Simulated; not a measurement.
# Charge states of V_Mg in Li₆MgBr₈

A Mg vacancy (V_Mg) in Li₆MgBr₈ (Fm3̄m), in a supercell of 60 atoms, by PBEsol. Formation energies are given with chemical potentials of the pure elements. For Mg this is the Mg-rich limit, where the defect costs the most; other conditions shift all charge states alike. The solid line is the lowest formation energy, dotted lines continue each charge state, and the slope is the charge.

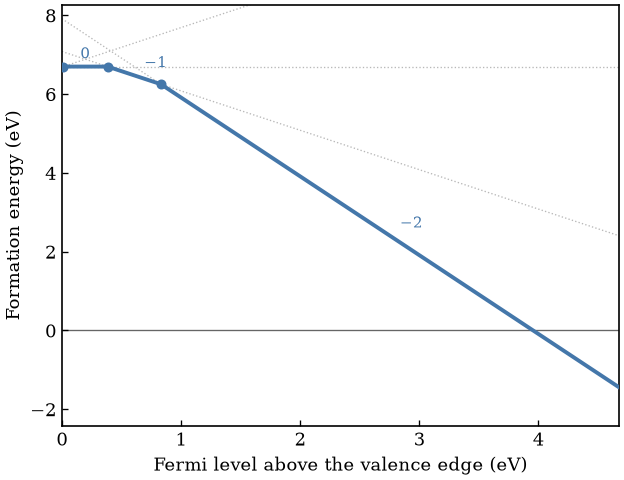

From the valence edge to the conduction edge the lowest charge state goes +1 → 0 → −1 → −2. The transition levels are ε(+1/0) = 0.01 eV, ε(0/−1) = 0.38 eV and ε(−1/−2) = 0.83 eV above the valence edge. ε(+1/0) lies so close to a band edge that a cell of 60 atoms can't tell it from a shallow level. The formation energy is negative above about 4.0 eV; the crystal would take up the defect until the Fermi level leaves that range.

| charge state | formation energy at the valence edge (eV) | at the conduction edge (eV) |
| --- | --- | --- |
| +1 | 6.69 | 11.37 |
| 0 | 6.70 | 6.70 |
| −1 | 7.08 | 2.40 |
| −2 | 7.91 | −1.44 |

Charge states from +1 to −2 were run. Charged states carry corrections for the periodic images and the potential's zero, of up to 1.04 eV. The gap of 4.68 eV is that of PBEsol, which is as a rule too small; with a hybrid functional levels can move by an eV or more too. Whether Li₆MgBr₈ takes this structure at room conditions isn't tested here.

Values given without a source come from calculations.

Wall times in the study that this comes from, which may hold more runs than are used here, all on 4 threads of Intel Xeon 6975P-C (Granite Rapids), shared host:

| run | level | formula | atoms | charge | k-mesh | cutoff | runs | wall time |
| --- | --- | --- | --- | --- | --- | --- | --- | --- |
| relaxation of atoms | PBEsol | Li24Mg3Br32 | 59 | -2 | 1×1×1 | 420 eV | 1 | 25 s |
| relaxation of atoms | PBEsol, spin-polarised | Li24Mg3Br32 | 59 | -1 | 1×1×1 | 420 eV | 1 | 66 s |
| relaxation of atoms | PBEsol | Li24Mg3Br32 | 59 | 0 | 1×1×1 | 420 eV | 1 | 31 s |
| relaxation of atoms | PBEsol, spin-polarised | Li24Mg3Br32 | 59 | 0 | 1×1×1 | 420 eV | 1 | 67 s |
| relaxation of atoms | PBEsol, spin-polarised | Li24Mg3Br32 | 59 | +1 | 1×1×1 | 420 eV | 2 | 74 s to 2 min each |
| relaxation of atoms | PBEsol | Li6MgBr8 | 60 | 0 | 1×1×1 | 420 eV | 1 | 8.8 s |
| SCF and bands | PBEsol | Li6MgBr8 | 15 | 0 | 5×5×5 | 420 eV | 2 | 11 to 13 s each |
| SCF, from a saved state | PBEsol | Li24Mg3Br32 | 59 | -2 | 2×2×2 | 420 eV | 1 | 38 s |
| SCF, from a saved state | PBEsol | Li24Mg3Br32 | 59 | 0 | 2×2×2 | 420 eV | 5 | 48 to 59 s each |
| SCF and fields at the nuclei, from a saved state | PBEsol, spin-polarised | Li24Mg3Br32 | 59 | -1 | 2×2×2 | 420 eV | 1 | 98 s |
| SCF and fields at the nuclei, from a saved state | PBEsol, spin-polarised | Li24Mg3Br32 | 59 | 0 | 2×2×2 | 420 eV | 1 | 2.4 min |
| SCF and fields at the nuclei, from a saved state | PBEsol, spin-polarised | Li24Mg3Br32 | 59 | +1 | 2×2×2 | 420 eV | 2 | 1.9 to 2 min each |
| SCF | PBEsol | Li6MgBr8 | 60 | 0 | 2×2×2 | 420 eV | 1 | 8.3 s |
| place-levels (post-processing) | PBEsol | Li24Mg3Br32 | 59 | 0 | – | – | 1 | 0.71 s |

Each time is that of one step. Some steps read the files of earlier runs, which need not all be listed here.
